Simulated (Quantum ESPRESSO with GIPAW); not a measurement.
# H₂SeO₃: ⁷⁷Se shift tensor and powder pattern

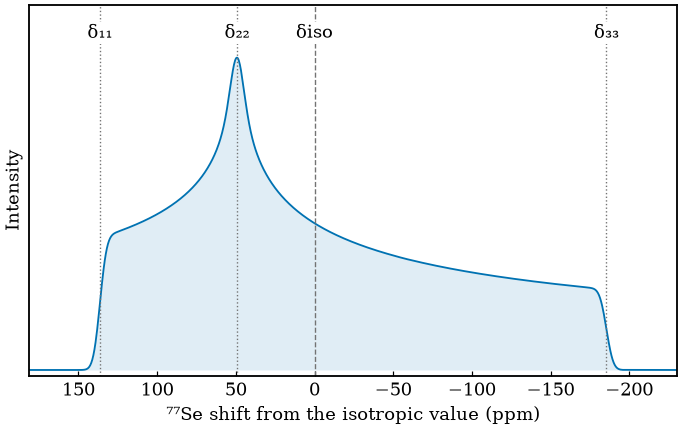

H₂SeO₃ in the triclinic space group P1. Shieldings were computed by the GIPAW method with PBEsol in Quantum ESPRESSO, after the atoms had been relaxed in the given cell. The plot shows what one of the Se sites, Se(2), would give in a powder that doesn't spin, from the shielding tensor alone; couplings to other nuclei are left out, and 8.0 ppm of broadening is added. No reference line is used, so all values count from the isotropic shift.

Se(2) has three O at 1.69 to 1.78 Å. The pattern begins at δ₁₁ = 136.3 ppm, peaks at δ₂₂ = 49.2 ppm and ends at δ₃₃ = −185.6 ppm: the shifts with the field along each of the tensor's own axes. The span is 321.9 ppm. Fast spinning at the magic angle would gather all this into one line at zero, the mean of the three. NMR of H₂SeO₃ has been measured on another structure (P2₁2₁2₁).

Wall times in the study that this comes from, which may hold more runs than are used here (PBEsol, H2SeO3, 12 atoms, k-mesh 4×4×3, cutoff 65 Ry), all on 4 MPI ranks of Arm Neoverse V1, shared host:

| program | run | wall time |
| --- | --- | --- |
| Quantum ESPRESSO's pw.x | SCF | 3.4 min |
| Quantum ESPRESSO's gipaw.x | NMR shieldings | 27 min |

Each time is that of one step. Some steps read the files of earlier runs, which need not all be listed here.

[This study's Quantum ESPRESSO runs used a patched development version (8.0dev).]
